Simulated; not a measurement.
# Foreign atoms in InF₃: formation energies and levels

Foreign atoms in InF₃ (R3̄c): H on an F site (H_F); Se on an F site (Se_F); Te on an F site (Te_F). All were run with PBEsol. Each line is the lowest formation energy of one defect, its slope the charge, its dots the transition levels. Chemical potentials are those of the pure elements.

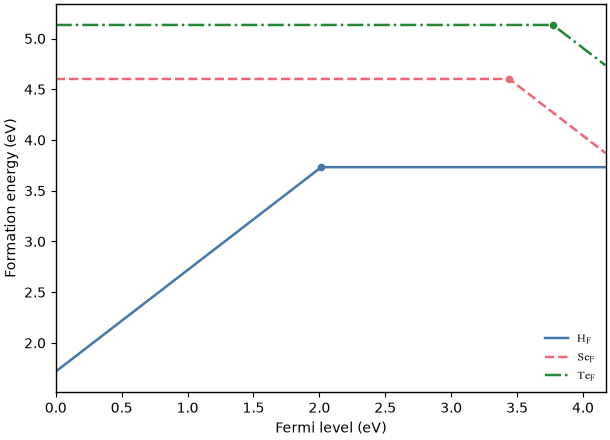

Se_F and Te_F are acceptors with their level in the gap; Se_F has the shallowest, 3.44 eV above the valence edge. H_F is a donor with its level in the gap, 2.16 eV below the conduction edge.

```
defect  charge states  transition levels above the valence edge (eV)
   H_F        +1 to 0                                   +1/0 at 2.01
  Se_F        0 to −1                                   0/−1 at 3.44
  Te_F        0 to −1                                   0/−1 at 3.77
```

Charged states carry finite-size corrections of up to 0.25 eV. The gap of 4.17 eV is that of PBEsol, which is as a rule too small; with a hybrid functional levels can move by an eV or more too. Compounds of the foreign elements can set lower chemical potentials, which raises each defect's energy by an amount of its own and leaves its levels alone; so compare slopes and levels rather than heights.

Unless a measurement is named, the values are calculated.

Measured cost of this study's runs, whether or not they are used above, on shared hosts:

| run | level | formula | atoms | charge | k-mesh | cutoff | hardware | runs | wall time |
| --- | --- | --- | --- | --- | --- | --- | --- | --- | --- |
| relaxation of atoms | PBEsol, spin-polarised | In16HF47; In16SeF47 | 64 | -1 to +1 | 1×1×1 | 420 eV | 4 threads of Arm Neoverse V1 | 3 | 2.9 to 17 min each |
| relaxation of atoms | PBEsol | In16HF47; In16SeF47 | 64 | -1 to 0 | 1×1×1 | 420 eV | 4 threads of Arm Neoverse V1 | 2 | 79 s to 2.2 min each |
| relaxation of atoms and bands | PBEsol | InF3 | 8 | 0 | 2×2×2 | 420 eV | 4 threads of Arm Neoverse V1 | 2 | 4.5 to 5.1 s each |
| SCF and fields at the nuclei, from a saved state | PBEsol, spin-polarised | In16HF47; In16SeF47 | 64 | -1 to +1 | 2×2×2 | 420 eV | 4 threads of Arm Neoverse V1 | 3 | 3.9 to 4.1 min each |
| SCF, from a saved state | PBEsol | In16HF47; In16SeF47 | 64 | -1 to 0 | 2×2×2 | 420 eV | 4 threads of Arm Neoverse V1 | 4 | 99 s to 2.5 min each |
| SCF and bands | PBEsol | InF3 | 8 | 0 | 4×4×4 | 420 eV | 4 threads of Arm Neoverse V1 | 2 | 4.6 to 4.7 s each |
| place-levels (post-processing) | PBEsol | In16HF47; In16SeF47 | 64 | 0 | – | – | 4 threads of Arm Neoverse V1 | 2 | 0.22 to 0.38 s each |
| SCF, from a saved state | PBEsol, spin-polarised | In16SeF47 | 64 | 0 | 2×2×2 | 420 eV | 4 threads of Arm Neoverse V1 | 1 | 4.7 min |
| cell relaxation | PBEsol | InF3 | 8 | 0 | 7×7×7 | 420 eV | 4 threads of Arm Neoverse V2 | 1 | 25 s |
| DFPT phonons | PBEsol | InF3 | 8 | 0 | 6×6×6 | 420 eV | 4 threads of Arm Neoverse V2 | 1 | 2.4 min |
| relaxation of atoms | PBEsol | In16TeF47; InF3 | 8 to 64 | -1 to 0 | 1×1×1 to 2×2×2 | 420 eV | 4 threads of Arm Neoverse V2 | 2 | 0.76 to 75 s each |
| relaxation of atoms | PBEsol, spin-polarised | In16TeF47 | 64 | 0 | 1×1×1 | 420 eV | 4 threads of Arm Neoverse V2 | 1 | 2.2 min |
| SCF, from a saved state | PBEsol | In16TeF47 | 64 | -1 | 1×1×1 | 420 eV | 4 threads of Arm Neoverse V2 | 1 | 6.7 s |
| SCF and fields at the nuclei, from a saved state | PBEsol, spin-polarised | In16TeF47 | 64 | 0 | 1×1×1 | 420 eV | 4 threads of Arm Neoverse V2 | 1 | 20 s |
| SCF and bands | PBEsol | InF3 | 8 | 0 | 2×2×2 | 420 eV | 4 threads of Arm Neoverse V2 | 1 | 3.9 s |
| place-levels (post-processing) | PBEsol | In16TeF47 | 64 | 0 | – | – | 4 threads of Arm Neoverse V2 | 1 | 0.12 s |

Each time is that of one step. Some steps read the files of earlier runs, which need not all be listed here.
